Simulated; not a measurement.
## Run report: TiAl, single-point calculation

System: TiAl (Pm, 2 atoms in the cell).
Method: DFT LDA, scalar-relativistic, plane waves, PAW, no spin polarisation.

The structure derives from a Materials Project entry. Figures and captions count atoms from 1; the log counts them from 0 in places.

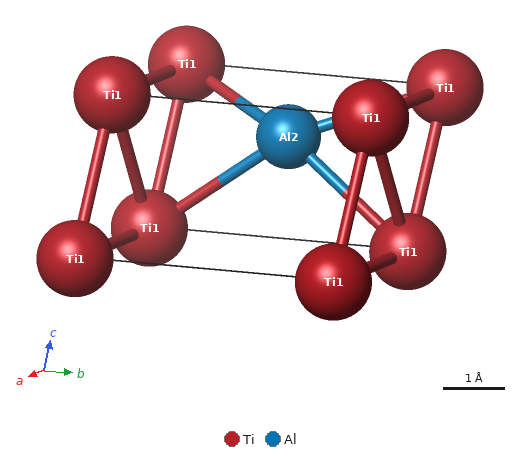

Figure 1. The input geometry (ball-and-stick view of the cell of the calculation, set on other vectors, seen slightly off an axis; atoms are numbered from 1 in the order of the input).

The input
```yaml
crystal:
  lattice:
    - [2.8822077384, 0.0, 0.0]
    - [-1.4411038692, 2.4960651205, 0.0]
    - [0.0, 0.0, 4.7056600699]
  atoms:
    - { symbol: Ti, position: [0.0481105505, 0.0, 0.0] }
    - { symbol: Al, position: [0.2479820949, 0.6666666667, 0.5] }
basis:
  ecutwfc: 520.0
kpoints:
  mp_grid: { grid: [18, 18, 10] }
hamiltonian:
  xc: lda
scf:
  occupations: { method: gaussian, width: 0.15 }
output:
  forces: true
  stress: true
  eigenvalues: true
  write_density: true
  write_potential: true
  elf: true
  volumetric_format: npy
```

Machine: 1 thread of Intel Xeon (Granite Rapids), 32 GiB of memory available, shared host.

Launched with:
```bash
dft run input.yaml --threads 1 --pin off --max-ram 2048MiB --backend cpu --events-out ev --progress --plain --runs-dir out
```

The program's output
```
Engine: dft, x86_64-unknown-linux-gnu
Pseudopotentials: kind: paw
Pseudopotential: Ti, paw, valence charge 12, recommended cutoff 420 eV (normal), Ti.paw
Pseudopotential: Al, paw, valence charge 3, recommended cutoff 420 eV (normal), Al.paw
Functional definition: SPW92
  exchange = slater_x
  correlation = pw_c
Crystal: 2 atoms, lattice volume = 33.853 Å³
Basis set: ecut = 520 eV, 941 PW (Γ)
Bands: 12, of which v1, the nominal top of the filled ones, is band 8 counted from 1 (7 counted from 0)
Symmetry: 2 space group operations
Space group: Pm (ITA 6), of the structure as read, at distance tolerance 3.2e-5 Å
k-points: 984 of 3240 (time reversal used)
Non-local potential: Ti, projectors of the file, l = 0: 3, l = 1: 2, l = 2: 3, l = 3: 1
Non-local potential: Al, projectors of the file, l = 0: 2, l = 1: 2, l = 2: 1
PAW form: soft (Blöchl's): semilocal exchange-correlation on the pseudo side does not see the compensation charge
PAW frozen core: Ti, regenerated for the run's functional, and the local potential with it (the file was generated under x = pbe(κ = 0.804, μ = 0.2195149727645171), c = pbe(β = 0.06672455060314922))
PAW frozen core: Al, regenerated for the run's functional, and the local potential with it (the file was generated under x = pbe(κ = 0.804, μ = 0.2195149727645171), c = pbe(β = 0.06672455060314922))
PAW one-centre angular grid: Ti, 590 points (default); XC on 64 Gauss nodes
PAW one-centre angular grid: Al, 110 points (default); XC on 64 Gauss nodes
Initial density: superposition of atomic densities (neutral atoms: chi_scale 0, normalization atom), corrected by the library's trained network
Initial wavefunctions: pseudopotential atomic-orbital guess
Functional: x = slater, c = lda
SCF iter   1: F=—  HF=-2963.521953 eV  |F-HF|=—  |Δ(HF+E_count)|=         —  Δρ=7.41e-3  dr2=2.14e-2  ethr=1.77e-3  ⟨swp⟩=5.0  Hψ=59717  notcnv=0
preconditioner: auto → none  [metal: Δε(μ)=0.001 eV  Ē_g=4.999 eV  σ=0.150 eV  W_gap=0.00  n_scr=2 (ndim 8)  ℏωp=16.9 eV  f_vac=0.000  D(μ)=2.44/eV (n_scr^D=22)  sad-step TF]
SCF iter   2: F=—  HF=-2963.519771 eV  |F-HF|=—  |Δ(HF+E_count)|=   2.18e-3  Δρ=4.55e-3  dr2=1.01e-2  ethr=1.42e-4  ⟨swp⟩=1.0  Hψ=19680  notcnv=0
SCF iter   3: F=—  HF=-2963.518149 eV  |F-HF|=—  |Δ(HF+E_count)|=   1.62e-3  Δρ=8.36e-4  dr2=5.00e-4  ethr=6.72e-5  ⟨swp⟩=2.0  Hψ=14118  notcnv=0
SCF iter   4: F=—  HF=-2963.518017 eV  |F-HF|=—  |Δ(HF+E_count)|=   1.33e-4  Δρ=2.06e-4  dr2=1.11e-5  ethr=3.34e-6  ⟨swp⟩=2.2  Hψ=15861  notcnv=0
SCF iter   5: F=—  HF=-2963.518016 eV  |F-HF|=—  |Δ(HF+E_count)|=   4.46e-7  Δρ=3.35e-5  dr2=2.91e-7  ethr=7.42e-8  ⟨swp⟩=2.4  Hψ=19066  notcnv=0
SCF iter   6: F=-2963.518016 eV  HF=-2963.518016 eV  |F-HF|=2.20e-9  |Δ(HF+E_count)|=   1.09e-8  Δρ=4.99e-6  dr2=5.32e-9  ethr=6.67e-10  ⟨swp⟩=7.5  Hψ=62829  notcnv=0
SCF 1 converged in 6 iterations: F = -2963.518016 eV  dr2 = 5.32e-9
  greatest PAW one-centre occupation: 0.999 electrons in one spin orbital (limit 2), on the Ti atom at site 0 (counted from 0), in its partial waves of l = 0
SCF converged after 6 iterations
Free energy (F): -2963.518016 eV
Harris-Foulkes:  -2963.518016 eV  (|F-HF|=2.20e-9)
Internal energy: -2963.490336 eV  (E = F + TS)
E sigma→0 (E₀):  -2963.504176 eV
Entropy (-TS):   -0.027680 eV (-13.840 meV/atom)
Fermi energy:    9.987706 eV
--- Per-component energies (eV) ---
  E_band       = -173.843876
  E_kinetic    = 294.791441
  E_local      = -1170.952255  (includes V_loc(G=0)·N_el)
  E_nonlocal   = 23.313850
  E_hartree    = 502.662780
  E_xc         = -135.765245
  E_vxc        = -150.624076  (∫ρ·V_xc dr)
  E_paw        = -1442.360719  (= ΣΔE_a)
  E_vpaw       = -175.698531  (= ΣTr[D̂ρ^β])
  E_aug_tail   = 0.000045  (compensation charges beyond the density's cutoff)
  E_ewald      = -1035.561899
  E_core_change = 0.381667  (= ΣΔE_core)
  E_smearing   = -0.027680  (= −TS)
  E_closure    = 0.000000  (closes the sum)
  Σ components = -2963.518016   (vs F -2963.518016, Δ=0.00e0)
--- Forces (eV/Å), atoms counted from 1 ---
  atom   1  Ti    -0.62267978     0.30461045     0.00000000
  atom   2  Al     0.62270884    -0.30462626    -0.00000000
  max |Σ_I F_I| component: 2.91e-5 eV/Å
--- Stress (GPa, compression-positive) ---
       -7.611708      -4.248505       0.000000
       -4.248505      -6.510582       0.000000
        0.000000       0.000000      -5.061979
  P = ⅓ Tr σ = -6.3948 GPa (-63.948 kbar)
--- Band table (eV; the first three rows and the last of 984) ---
  k-point 0: bands = ["-45.9500", "-22.5825", "-22.1886", "-22.1641", "1.1783", "7.7286", "8.2376", "11.2073", "11.2440", "12.6017", "12.7174", "13.7110"]
  k-point 1: bands = ["-45.9499", "-22.5829", "-22.1886", "-22.1641", "1.2396", "7.1736", "8.6511", "11.2097", "11.2459", "12.5929", "12.7096", "13.9397"]
  k-point 2: bands = ["-45.9499", "-22.5840", "-22.1886", "-22.1641", "1.4148", "6.3821", "9.0650", "11.2152", "11.2508", "12.5735", "12.6906", "14.5677"]
  k-point 983: bands = ["-45.8559", "-22.7311", "-22.4918", "-22.3169", "6.3485", "7.5722", "8.3717", "10.3397", "10.8658", "11.8543", "12.9090", "13.8581"]
```

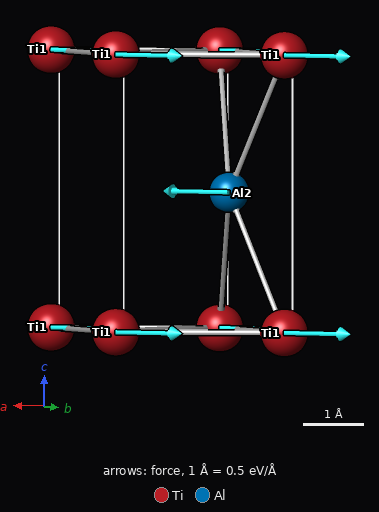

Figure 2. Forces on the atoms as teal arrows (ball-and-stick view of the cell of the calculation, seen at an oblique angle; atoms are numbered from 1 in the order of the input). The largest act on Al2 (0.69 eV/Å); Ti1 (0.69 eV/Å). The geometry is not a stationary point of this energy.

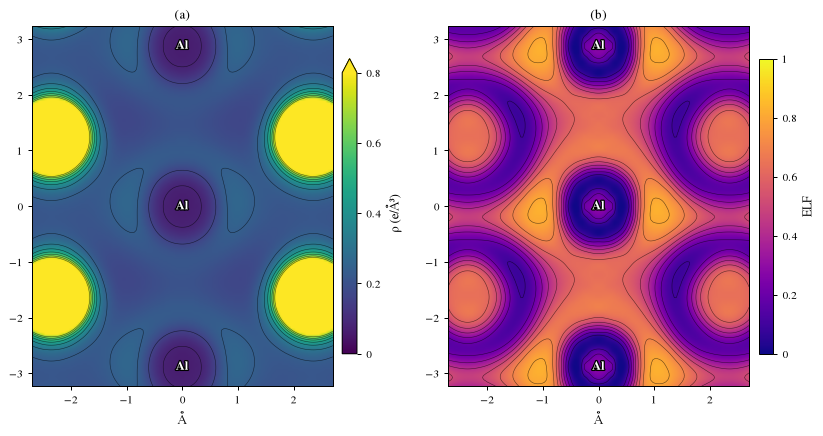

Figure 3. (a) valence pseudo-density; (b) electron localisation function on the (100) plane of the conventional cell. The section cuts through Al sites. Al–Al (2.88 Å): ρ at the midpoint is about 0.2 e/Å³; the ELF is about 0.65 at the midpoint, which marks nearly free electrons, as in a simple metal. Away from the nuclei the density in this plane falls to 0.17 e/Å³ at its lowest. In a PAW calculation such maps are meaningful between the atoms, not at the nuclei.

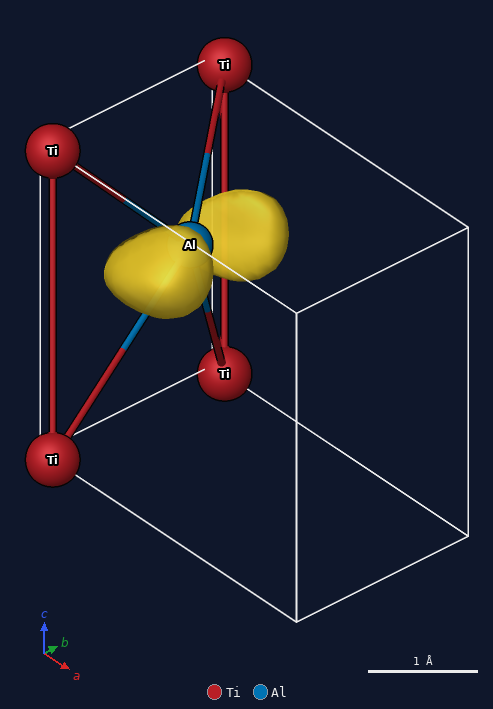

Figure 4. Isosurface of the electron localisation function at 0.75 (yellow), seen slightly off an axis. Core shells and regions of very low density are left out. Sticks mark near contacts. The outline is the cell set on symmetry axes. Along the contacts the grid gives the following. Ti–Al (2.71 Å): the ELF is about 0.40 at the midpoint (nearly free electrons, as in a simple metal). Ti–Ti (2.88 Å): the ELF is about 0.25 at the midpoint; no localised pair between them.

Summary

| quantity | value |
| --- | --- |
| outcome | converged |
| space group (tolerance 0.01 Å) | Pm (6) |
| electrons treated | 15 |
| free energy | −2963.5180 eV |
| Fermi energy | 9.988 eV |
| gap on the k-point mesh | none (metallic) |
| pressure | −6.39 GPa |
| largest force (length of the vector) | 0.693 eV/Å |
| wall time | 27 s |
| peak memory | 0.94 GiB |

The cell is under a tension of 6.4 GPa at this level, so it is not at its equilibrium volume.
